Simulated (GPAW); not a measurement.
# Quasiparticle gap of MgO (P6_3mc) in GPAW, part 2 of 2

How does a plane-wave GW calculation on MgO (P6_3mc) run from the first input to the gap?

GPAW 26.7.0; LDA and many-body steps on it, plane waves. Known limits of the many-body steps: not at the basis limit; coarse k mesh.

So far. Step 3 (Bands along the symmetry lines): The gap is 3.366 eV, as in the run before at this level. Step 4 (Empty states on the mesh, 3×3×4 mesh, 66 bands): On this mesh the gap is 3.366 eV.

**5. Screening and self-energy, 3×3×4 mesh, 56 bands, screening to 65 eV**

G0W0 replaces the xc potential by the self-energy, built once from these orbitals. Only a window of levels is corrected, while the sums run over the empty bands that the input names.

This step: G0W0 on LDA, plane waves, PAW.

The input, run.py:

```python
import json
import numpy as np
from gpaw.mpi import world
from gpaw.response.g0w0 import G0W0

gw = G0W0('full.gpw',
    filename='gw',
    kpts=[0],
    bands=(14, 18),
    ecut=65,
    nbands=56,
    integrate_gamma='WS',
    ppa=True)
gw.calculate()
res = {mode: {k: v for k, v in r.items() if k != 'sigma_eskwn'}
       for mode, r in gw.all_results.items()}

if world.rank == 0:
    with open('result.json', 'w') as f:
        json.dump(res, f, default=lambda x: x.tolist())
```

On the command line:

```bash
$ mpirun -n 4 gpaw python run.py
```

Numbers of over 12 decimals in the logs are rounded to 6 here.

Output:

```text
Using integrator: PointIntegrator
FrequencyGridDescriptor(from 0.000+0.000j to 0.000+27.211j eV, 2 points)
Nonperiodic BCs:  [False False False]
Using integrator: PointIntegrator
FrequencyGridDescriptor(from 0.000+0.000j to 0.000+27.211j eV, 2 points)
Nonperiodic BCs:  [False False False]
  ___  _ _ _
 |   || | | |
 | | || | | |
 |__ ||_____|
 |___|

BZ k-points: Symmetries present (total): 6

  [... matrices ...]
36 k-points: 3 x 3 x 4 Monkhorst-Pack grid + [0.000000,0.000000,1/8]
10 k-points in the irreducible part of the Brillouin zone
       k-points in crystal coordinates                weights
   0:     0.00000000    0.00000000    0.00000000          1/36
   1:     0.00000000    0.00000000    0.25000000          2/36
   2:     0.00000000    0.00000000    0.50000000          1/36
   3:     0.33333333    0.00000000   -0.25000000          6/36
   4:     0.33333333    0.00000000    0.00000000          6/36
   5:     0.33333333    0.00000000    0.25000000          6/36
   6:     0.33333333    0.00000000    0.50000000          6/36
   7:     0.33333333    0.33333333    0.00000000          2/36
   8:     0.33333333    0.33333333    0.25000000          4/36
   9:     0.33333333    0.33333333    0.50000000          2/36

Distributing spins, k-points and bands (1 x 1 x 4) over 4 processes
Number of blocks: 1

Quasi particle states:
k-points (IBZ indices): [0]
Band range: (14, 18)
  [... matrices ...]
Computational parameters:
Plane wave cut-off: 65 eV
Number of bands: 56
Coulomb cutoff: None
Broadening: 0.1 eV

fxc modes: GW
Kernel: RPA
Using Godby-Needs plasmon-pole approximation:
  Fitting energy: i*E0, E0 = 1.000 Hartree
Summing all q:

Calculating screened Coulomb potential
No Coulomb truncation
FrequencyGridDescriptor(from 0.000+0.000j to 0.000+27.211j eV, 2 points)
Removing empty qpoint cache files...

Calculating chi0 body with:
    Ground state adapter containing:
    Number of spins: 1
    Number of kpoints: 36
    Number of irreducible kpoints: 10
    Number of completely occupied states: 16
    Number of partially occupied states: 16
    Occupied states memory: 2.9296875 M / cpu

    Linear response parametrization:
    q_c: [0.0, 0.0, 0.0]
    Number of frequency points: 2
    Planewave cutoff: 65.0
    Number of bands: 56
    Number of planewaves: 55
    Broadening (eta): 1e-06
    comm.size: 4
    kncomm.size: 4
    blockcomm.size: 1

    Memory estimate of potentially large arrays:
        chi0_wGG: 0.092316 M / cpu
Integrating chi0 body.

Symmetries of q_c:
    Direct symmetries (Uq -> q): 6
    Indirect symmetries (TUq -> q): 6
In total 12 allowed symmetries.

  [... matrices ...]
10 groups of equivalent kpoints. 72.222222% reduction.

Integral kind: response function
Integrating chi0 head and wings.

Symmetries of q_c:
    Direct symmetries (Uq -> q): 6
    Indirect symmetries (TUq -> q): 6
In total 12 allowed symmetries.

  [... matrices ...]
10 groups of equivalent kpoints. 72.222222% reduction.

Integral kind: response function wings

Calculating chi0 body with:
    Ground state adapter containing:
    Number of spins: 1
    Number of kpoints: 36
    Number of irreducible kpoints: 10
    Number of completely occupied states: 16
    Number of partially occupied states: 16
    Occupied states memory: 2.9296875 M / cpu

[... the further q-points ...]

Results:
f:      Occupation numbers
eps:     KS-eigenvalues [eV]
vxc:     KS vxc [eV]
exx:     Exact exchange [eV]
sigma:   Self-energies [eV]
dsigma:  Self-energy derivatives
Z:       Renormalization factors
qp:      QP-energies [eV]

k-point 0 (0): (0.000, 0.000, 0.000)                GW
band       f     eps     vxc     exx   sigma  dsigma       Z      qp
                                                                   GW
  14   1.000   1.672 -20.167 -25.715   4.510  -0.263   0.792   0.851
  15   1.000   2.127 -20.566 -25.853   4.408  -0.261   0.793   1.431
  16   0.000   5.493 -12.106  -7.659  -2.989  -0.172   0.853   6.737
  17   0.000  10.456 -11.774  -6.174  -3.560  -0.177   0.849  12.188
```

Wall time 11 s (4 MPI ranks of Arm Neoverse V1, shared host); peak memory 1 GiB; 44 s of CPU time.

This step gave:

- G0W0 gap on the points computed: 5.307 eV
- least direct G0W0 gap on the computed points: 5.307 eV
- Z at the valence top: 0.7930
- Z at the conduction bottom: 0.8529
- starting gap on the mesh: 3.366 eV
- k of the valence top: 0, 0, 0
- k of the conduction bottom: 0, 0, 0

The gap on the mesh goes from 3.37 eV to 5.31 eV, a correction of +1.94 eV.

Limits: finite bands, cutoff and mesh; coarse k mesh. v1 is the top filled band, c1 the lowest empty one. The levels before and after the correction (eV, zero at the valence-band top of each column):

```tsv
	conduction bottom	valence top
Kohn-Sham	3.37	0.00
G0W0	5.31	0.00
```

```tsv
	level	energy (eV)
Kohn-Sham	Γ v2	-0.455
Kohn-Sham	Γ v1	0.000
Kohn-Sham	Γ c1	3.366
Kohn-Sham	Γ c2	8.329
G0W0	Γ v2	-0.580
G0W0	Γ v1	0.000
G0W0	Γ c1	5.307
G0W0	Γ c2	10.758
```

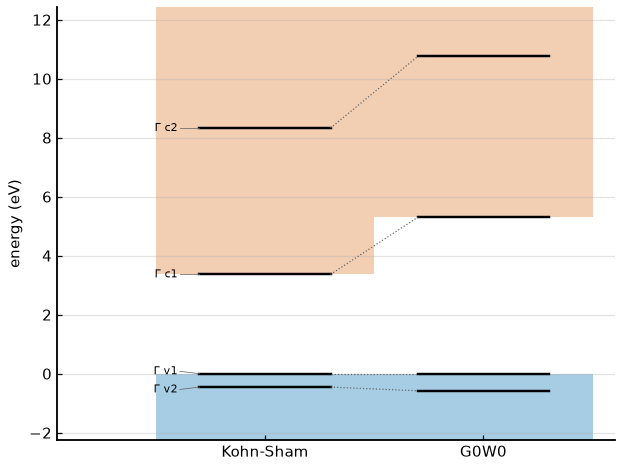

Levels before and after the correction. Shaded: valence and conduction bands.

**6. Where the time went**

Times are wall times on 4 MPI ranks of Arm Neoverse V1, shared host, good to a factor of about two.

```tsv
step	time	share	memory (GiB)
ground state	12 s	25 %	0.8
bands along the symmetry lines	12 s	25 %	0.85
empty states on the mesh	12 s	26 %	0.75
screening and self-energy	11 s	24 %	1.0
```

**7. Outcome**

| Item | Value |
| --- | --- |
| LDA gap | 3.37 eV, direct |
| G0W0 gap on the mesh | 5.31 eV |
| GW settings | 3×3×4 mesh, 56 bands, screening to 65 eV, Godby-Needs plasmon pole |
| known limits | not at the basis limit; coarse k mesh |

What this shows: G0W0 moves the gap on the mesh from 3.37 eV to 5.31 eV (+1.94 eV), with Z of 0.79 and 0.85 at the edges. Only 1 of the mesh's irreducible points was corrected, so a valley elsewhere could overtake. Bands and cutoff are finite, so the gap is not at the basis limit. The miss can reach some tenths of an eV and take either sign; the mesh is an error of its own. These stock PAW sets were not made for GW. In the G0W0 run levels were corrected at 1 k point alone, so a gap called «on the mesh» is the least over those, and an edge elsewhere would be missed. The 3×3×4 mesh is coarse for this cell, which bears on the long-range parts of exchange and screening.

[Paths, hosts, dates, memory and timing lines, banners, echoed tables and standing remarks are left out of the program output.]

[Logs are printed without paths, hosts, clocks, repeated set-up lines and the standing remarks that a program may print on its own settings, such as how far it seeks lower states.]

[Runs of the session that timed out or met a known fault of the program may be left out.]

[Hosts, paths, dates, database ids (printed as entryN), source tags and the programs' standing remarks are cut or masked in the printed files.]
